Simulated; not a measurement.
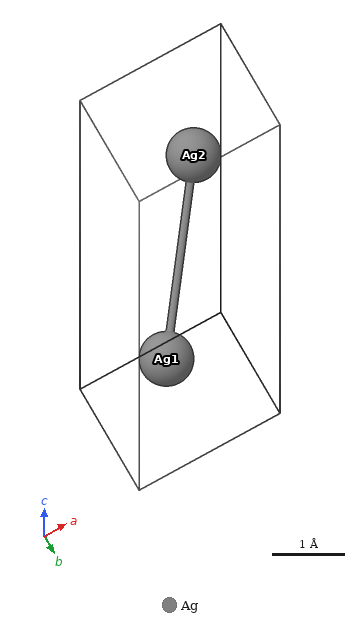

The structure (ball-and-stick view of the cell of the calculation, seen at an oblique angle; atoms are numbered from 1 in the order of the input).

# Ag: elastic-constant calculation (part 1 of 2)

The run: elastic-constant calculation of Ag (P6₃/mmc, 2 atoms in the cell). Method and program: DFT, PBEsol, PAW with the program's default frozen-core files, scalar-relativistic; elastic constants from stresses of strained cells, no spin polarisation.

The structure derives from an entry of the Crystallography Open Database. It belongs to a series of runs on one base structure; here: ions clamped, PAW files. Figures and captions count atoms from 1; the log counts them from 0 in places.

Input:
```yaml
crystal:
  lattice:
    - [2.86644800695, 0.0, 0.0]
    - [-1.43322400347, 2.48241679265, 0.0]
    - [0.0, 0.0, 4.69351557638]
  atoms:
    - { symbol: Ag, position: [0.333333333333, 0.666666666667, 0.25] }
    - { symbol: Ag, position: [0.666666666667, 0.333333333333, 0.75] }
kpoints:
  mp_grid: { grid: [18, 18, 10] }
scf:
  occupations: { method: fermi_dirac, width: 0.08 }
hamiltonian:
  xc: pbesol
  pseudopotentials: { kind: paw }
elastic:
  mode: clamped_ion
  stencil: two_point
  amplitude: 0.008
```

Run on 1 thread of AMD EPYC (Zen 5), 64 GiB of memory available, shared host.

Launched with:
```bash
dft run input.yaml --threads 1 --pin off --max-ram 2560MiB --backend cpu --events-out ev --progress --plain --runs-dir out
```

The program's output:
```
Engine: dft, x86_64-unknown-linux-gnu
Pseudopotentials: kind: paw
Pseudopotential: Ag, paw, valence charge 19, recommended cutoff 420 eV (normal), Ag.paw
Functional definition: PBEsol
  exchange = pbesol_x
  correlation = pbesol_c
Crystal: 2 atoms, lattice volume = 33.398 Å³
Basis set: ecut = 420 eV, 663 PW (Γ)
Bands: 23, of which v1, the nominal top of the filled ones, is band 19 counted from 1 (18 counted from 0)
Symmetry: 24 space group operations
Space group: P63/mmc (ITA 194), of the structure as read, at distance tolerance 3.2e-5 Å
k-points: 222 of 3240
Non-local potential: Ag, projectors of the file, l = 0: 3, l = 1: 2, l = 2: 2, l = 3: 1
PAW form: soft (Blöchl's): semilocal exchange-correlation on the pseudo side does not see the compensation charge
PAW frozen core: Ag, regenerated for the run's functional, and the local potential with it (the file was generated under x = pbe(κ = 0.804, μ = 0.2195149727645171), c = pbe(β = 0.06672455060314922))
PAW one-centre angular grid: Ag, 590 points (default); XC on 64 Gauss nodes
Initial density: superposition of atomic densities (neutral atoms: chi_scale 0, normalization atom), corrected by the library's trained network
Initial wavefunctions: pseudopotential atomic-orbital guess
Functional: x = pbesol(κ = 0.804, μ = 0.12345679012345678), c = pbesol(β = 0.046)
SCF iter   1: F=—  HF=-15044.496523 eV  |F-HF|=—  |Δ(HF+E_count)|=         —  Δρ=9.95e-3  dr2=3.02e-2  ethr=1.77e-3  ⟨swp⟩=4.5  Hψ=18780  notcnv=0
preconditioner: auto → Kerker (q_TF=auto, 2.788 Å⁻¹)  [metal: Δε(μ)=0.034 eV  Ē_g=11.431 eV  σ=0.080 eV  W_gap=0.11  n_scr=10 (ndim 8)  ℏωp=30.1 eV  f_vac=0.000  D(μ)=0.72/eV (n_scr^D=2)]
SCF iter   2: F=—  HF=-15044.488662 eV  |F-HF|=—  |Δ(HF+E_count)|=   7.86e-3  Δρ=2.69e-3  dr2=2.11e-3  ethr=7.94e-5  ⟨swp⟩=2.4  Hψ=9565  notcnv=0
SCF iter   3: F=—  HF=-15044.488105 eV  |F-HF|=—  |Δ(HF+E_count)|=   5.58e-4  Δρ=1.07e-3  dr2=1.93e-4  ethr=5.56e-6  ⟨swp⟩=2.2  Hψ=6650  notcnv=0  defer=3
SCF iter   4: F=—  HF=-15044.488090 eV  |F-HF|=—  |Δ(HF+E_count)|=   1.43e-5  Δρ=1.53e-4  dr2=3.91e-6  ethr=5.08e-7  ⟨swp⟩=2.8  Hψ=9926  notcnv=0  defer=3
SCF iter   5: F=—  HF=-15044.488085 eV  |F-HF|=—  |Δ(HF+E_count)|=   5.06e-6  Δρ=3.40e-5  dr2=3.87e-7  ethr=1.03e-8  ⟨swp⟩=3.0  Hψ=10736  notcnv=0  defer=3
SCF iter   6: F=—  HF=-15044.488085 eV  |F-HF|=—  |Δ(HF+E_count)|=   3.92e-8  Δρ=5.52e-6  dr2=9.91e-9  ethr=1.02e-9  ⟨swp⟩=2.0  Hψ=7280  notcnv=0  defer=3
SCF iter   7: F=—  HF=-15044.488085 eV  |F-HF|=—  |Δ(HF+E_count)|=  8.00e-10  Δρ=9.83e-7  dr2=3.28e-10  ethr=2.61e-11  ⟨swp⟩=2.0  Hψ=6706  notcnv=0  defer=3
SCF iter   8: F=—  HF=-15044.488085 eV  |F-HF|=—  |Δ(HF+E_count)|=  4.00e-11  Δρ=1.55e-7  dr2=6.44e-12  ethr=8.63e-13 (applied; sched 1.00e-12)  ⟨swp⟩=2.4  Hψ=7504  notcnv=0  defer=3
SCF iter   9: F=-15044.488085 eV  HF=-15044.488085 eV  |F-HF|=5.46e-12  |Δ(HF+E_count)|=  9.09e-12  Δρ=2.00e-8  dr2=9.59e-14  ethr=1.00e-12  ⟨swp⟩=3.1  Hψ=18886  notcnv=0
SCF 1 converged in 9 iterations: F = -15044.488085 eV  dr2 = 9.59e-14
  greatest PAW one-centre occupation: 1.001 electrons in one spin orbital (limit 2), on the Ag atom at site 1 (counted from 0), in its partial waves of l = 0
Crystal: 2 atoms, lattice volume = 33.131 Å³
Basis set: ecut = 420 eV, 655 PW (Γ)
Symmetry: 8 space group operations
k-points: 546 of 3240
Initial density: handed on by an earlier stage of this run
Initial wavefunctions: those handed on with the density
iter 1 solved again at ethr=8.48e-7 eV; its pass at ethr=3.10e-3 eV (dr2=3.22e-4 eV) is discarded
SCF iter   1: F=—  HF=-15044.487043 eV  |F-HF|=—  |Δ(HF+E_count)|=         —  Δρ=9.15e-4  dr2=2.82e-4  ethr=8.48e-7  ⟨swp⟩=1.9  Hψ=61901  notcnv=0  defer=20
preconditioner: auto → Kerker (q_TF=auto, 2.791 Å⁻¹)  [metal: Δε(μ)=0.012 eV  Ē_g=11.553 eV  σ=0.080 eV  W_gap=0.04  n_scr=10 (ndim 8)  ℏωp=30.3 eV  f_vac=0.000  D(μ)=0.71/eV (n_scr^D=2)]
SCF iter   2: F=—  HF=-15044.486974 eV  |F-HF|=—  |Δ(HF+E_count)|=   6.87e-5  Δρ=4.00e-4  dr2=4.35e-5  ethr=7.41e-7  ⟨swp⟩=2.7  Hψ=18725  notcnv=0  defer=20
SCF iter   3: F=—  HF=-15044.486963 eV  |F-HF|=—  |Δ(HF+E_count)|=   1.13e-5  Δρ=1.52e-4  dr2=5.06e-6  ethr=1.14e-7  ⟨swp⟩=1.9  Hψ=16197  notcnv=0  defer=20
SCF iter   4: F=—  HF=-15044.486960 eV  |F-HF|=—  |Δ(HF+E_count)|=   2.43e-6  Δρ=2.69e-5  dr2=1.33e-7  ethr=1.33e-8  ⟨swp⟩=2.6  Hψ=22776  notcnv=0  defer=20
SCF iter   5: F=—  HF=-15044.486957 eV  |F-HF|=—  |Δ(HF+E_count)|=   3.38e-6  Δρ=6.34e-6  dr2=1.21e-8  ethr=3.50e-10  ⟨swp⟩=2.7  Hψ=24422  notcnv=0  defer=20
SCF iter   6: F=—  HF=-15044.486957 eV  |F-HF|=—  |Δ(HF+E_count)|=   1.30e-9  Δρ=1.22e-6  dr2=4.78e-10  ethr=3.19e-11  ⟨swp⟩=2.1  Hψ=18214  notcnv=0  defer=20
SCF iter   7: F=—  HF=-15044.486957 eV  |F-HF|=—  |Δ(HF+E_count)|=  5.09e-11  Δρ=2.16e-7  dr2=1.52e-11  ethr=1.26e-12  ⟨swp⟩=2.4  Hψ=20051  notcnv=0  defer=20
SCF iter   8: F=—  HF=-15044.486957 eV  |F-HF|=—  |Δ(HF+E_count)|=  3.64e-12  Δρ=4.32e-8  dr2=4.43e-13  ethr=4.00e-14 (applied; sched 1.00e-12)  ⟨swp⟩=2.6  Hψ=18828  notcnv=0  defer=21
SCF iter   9: F=-15044.486957 eV  HF=-15044.486957 eV  |F-HF|=3.64e-12  |Δ(HF+E_count)|=  5.46e-12  Δρ=9.04e-9  dr2=1.91e-14  ethr=1.00e-12  ⟨swp⟩=4.0  Hψ=40652  notcnv=0
SCF 2 converged in 9 iterations: F = -15044.486957 eV  dr2 = 1.91e-14
Crystal: 2 atoms, lattice volume = 33.665 Å³
iter 1 solved again at ethr=3.29e-10 eV; its pass at ethr=3.10e-3 eV (dr2=1.25e-7 eV) is discarded
SCF iter   1: F=—  HF=-15044.486907 eV  |F-HF|=—  |Δ(HF+E_count)|=         —  Δρ=3.10e-5  dr2=1.35e-7  ethr=3.29e-10  ⟨swp⟩=2.7  Hψ=60447  notcnv=0  defer=11
preconditioner: auto → Kerker (q_TF=auto, 2.784 Å⁻¹)  [metal: Δε(μ)=0.014 eV  Ē_g=11.422 eV  σ=0.080 eV  W_gap=0.04  n_scr=10 (ndim 8)  ℏωp=30.0 eV  f_vac=0.000  D(μ)=0.69/eV (n_scr^D=2)]
SCF iter   2: F=—  HF=-15044.486907 eV  |F-HF|=—  |Δ(HF+E_count)|=   3.82e-9  Δρ=1.79e-5  dr2=5.29e-8  ethr=3.29e-10  ⟨swp⟩=1.0  Hψ=12538  notcnv=0  defer=11
SCF iter   3: F=—  HF=-15044.486907 eV  |F-HF|=—  |Δ(HF+E_count)|=   7.64e-9  Δρ=2.00e-6  dr2=9.36e-10  ethr=1.39e-10  ⟨swp⟩=2.8  Hψ=21163  notcnv=0  defer=11
SCF iter   4: F=—  HF=-15044.486907 eV  |F-HF|=—  |Δ(HF+E_count)|=  3.09e-11  Δρ=6.08e-7  dr2=9.44e-11  ethr=2.46e-12  ⟨swp⟩=2.3  Hψ=20980  notcnv=0  defer=11
SCF iter   5: F=—  HF=-15044.486907 eV  |F-HF|=—  |Δ(HF+E_count)|=  1.82e-11  Δρ=1.83e-7  dr2=6.41e-12  ethr=2.48e-13 (applied; sched 1.00e-12)  ⟨swp⟩=2.3  Hψ=20773  notcnv=0  defer=19
SCF iter   6: F=—  HF=-15044.486907 eV  |F-HF|=—  |Δ(HF+E_count)|=  7.28e-12  Δρ=3.04e-8  dr2=1.65e-13  ethr=1.69e-14 (applied; sched 1.00e-12)  ⟨swp⟩=2.9  Hψ=23459  notcnv=0  defer=20
SCF iter   7: F=-15044.486907 eV  HF=-15044.486907 eV  |F-HF|=0.00e0  |Δ(HF+E_count)|=    0.00e0  Δρ=4.70e-9  dr2=4.35e-15  ethr=1.00e-12  ⟨swp⟩=3.7  Hψ=36721  notcnv=0
SCF 3 converged in 7 iterations: F = -15044.486907 eV  dr2 = 4.35e-15
Basis set: ecut = 420 eV, 639 PW (Γ)
iter 1 solved again at ethr=8.21e-7 eV; its pass at ethr=3.10e-3 eV (dr2=3.12e-4 eV) is discarded
SCF iter   1: F=—  HF=-15044.486857 eV  |F-HF|=—  |Δ(HF+E_count)|=         —  Δρ=8.89e-4  dr2=2.69e-4  ethr=8.21e-7  ⟨swp⟩=2.0  Hψ=25707  notcnv=0  defer=10
preconditioner: auto → Kerker (q_TF=auto, 2.791 Å⁻¹)  [metal: Δε(μ)=0.033 eV  Ē_g=11.549 eV  σ=0.080 eV  W_gap=0.10  n_scr=10 (ndim 8)  ℏωp=30.3 eV  f_vac=0.000  D(μ)=0.69/eV (n_scr^D=2)]
SCF iter   2: F=—  HF=-15044.486793 eV  |F-HF|=—  |Δ(HF+E_count)|=   6.39e-5  Δρ=3.90e-4  dr2=4.13e-5  ethr=7.08e-7  ⟨swp⟩=2.6  Hψ=7494  notcnv=0  defer=10
SCF iter   3: F=—  HF=-15044.486781 eV  |F-HF|=—  |Δ(HF+E_count)|=   1.15e-5  Δρ=1.50e-4  dr2=4.73e-6  ethr=1.09e-7  ⟨swp⟩=1.8  Hψ=6301  notcnv=0  defer=10
SCF iter   4: F=—  HF=-15044.486780 eV  |F-HF|=—  |Δ(HF+E_count)|=   7.61e-7  Δρ=2.59e-5  dr2=1.16e-7  ethr=1.25e-8  ⟨swp⟩=2.6  Hψ=9114  notcnv=0  defer=10
SCF iter   5: F=—  HF=-15044.486777 eV  |F-HF|=—  |Δ(HF+E_count)|=   3.87e-6  Δρ=5.84e-6  dr2=9.51e-9  ethr=3.04e-10  ⟨swp⟩=2.7  Hψ=9841  notcnv=0  defer=10
SCF iter   6: F=—  HF=-15044.486777 eV  |F-HF|=—  |Δ(HF+E_count)|=  5.60e-10  Δρ=9.61e-7  dr2=2.58e-10  ethr=2.50e-11  ⟨swp⟩=2.0  Hψ=7352  notcnv=0  defer=10
SCF iter   7: F=—  HF=-15044.486777 eV  |F-HF|=—  |Δ(HF+E_count)|=    0.00e0  Δρ=1.63e-7  dr2=8.81e-12  ethr=6.79e-13 (applied; sched 1.00e-12)  ⟨swp⟩=2.3  Hψ=8224  notcnv=0  defer=12
SCF iter   8: F=—  HF=-15044.486777 eV  |F-HF|=—  |Δ(HF+E_count)|=  3.64e-12  Δρ=3.43e-8  dr2=4.09e-13  ethr=2.32e-14 (applied; sched 1.00e-12)  ⟨swp⟩=1.9  Hψ=6846  notcnv=0  defer=12
SCF iter   9: F=-15044.486777 eV  HF=-15044.486777 eV  |F-HF|=1.82e-12  |Δ(HF+E_count)|=  5.46e-12  Δρ=5.94e-9  dr2=8.51e-15  ethr=1.00e-12  ⟨swp⟩=4.0  Hψ=16716  notcnv=0
SCF 4 converged in 9 iterations: F = -15044.486777 eV  dr2 = 8.51e-15
iter 1 solved again at ethr=8.98e-11 eV; its pass at ethr=3.10e-3 eV (dr2=3.41e-8 eV) is discarded
SCF iter   1: F=—  HF=-15044.486855 eV  |F-HF|=—  |Δ(HF+E_count)|=         —  Δρ=1.63e-5  dr2=3.31e-8  ethr=8.98e-11  ⟨swp⟩=3.0  Hψ=26227  notcnv=0  defer=9
preconditioner: auto → Kerker (q_TF=auto, 2.784 Å⁻¹)  [metal: Δε(μ)=0.006 eV  Ē_g=11.429 eV  σ=0.080 eV  W_gap=0.02  n_scr=10 (ndim 8)  ℏωp=30.0 eV  f_vac=0.000  D(μ)=0.72/eV (n_scr^D=2)]
SCF iter   2: F=—  HF=-15044.486855 eV  |F-HF|=—  |Δ(HF+E_count)|=   9.50e-9  Δρ=8.85e-6  dr2=1.24e-8  ethr=8.72e-11  ⟨swp⟩=1.0  Hψ=5094  notcnv=0  defer=9
SCF iter   3: F=—  HF=-15044.486855 eV  |F-HF|=—  |Δ(HF+E_count)|=   2.62e-9  Δρ=2.03e-6  dr2=1.24e-9  ethr=3.25e-11  ⟨swp⟩=1.0  Hψ=5100  notcnv=0  defer=9
SCF iter   4: F=—  HF=-15044.486855 eV  |F-HF|=—  |Δ(HF+E_count)|=  3.29e-10  Δρ=6.32e-7  dr2=6.40e-11  ethr=3.25e-12  ⟨swp⟩=2.6  Hψ=8825  notcnv=0  defer=9
SCF iter   5: F=—  HF=-15044.486855 eV  |F-HF|=—  |Δ(HF+E_count)|=  2.36e-11  Δρ=8.04e-8  dr2=1.37e-12  ethr=1.68e-13 (applied; sched 1.00e-12)  ⟨swp⟩=2.3  Hψ=8659  notcnv=0  defer=12
SCF iter   6: F=-15044.486855 eV  HF=-15044.486855 eV  |F-HF|=5.46e-12  |Δ(HF+E_count)|=  1.82e-12  Δρ=1.21e-8  dr2=4.60e-14  ethr=1.00e-12  ⟨swp⟩=2.7  Hψ=17730  notcnv=0
SCF 5 converged in 6 iterations: F = -15044.486855 eV  dr2 = 4.60e-14
```

Time and hardware: the PBEsol elastic-constant run behind this (2 atoms in its input) took 34 s (wall time) on one thread of AMD EPYC 9R45 (Zen 5). The machine was shared, so the time is rough. The program was a development build.
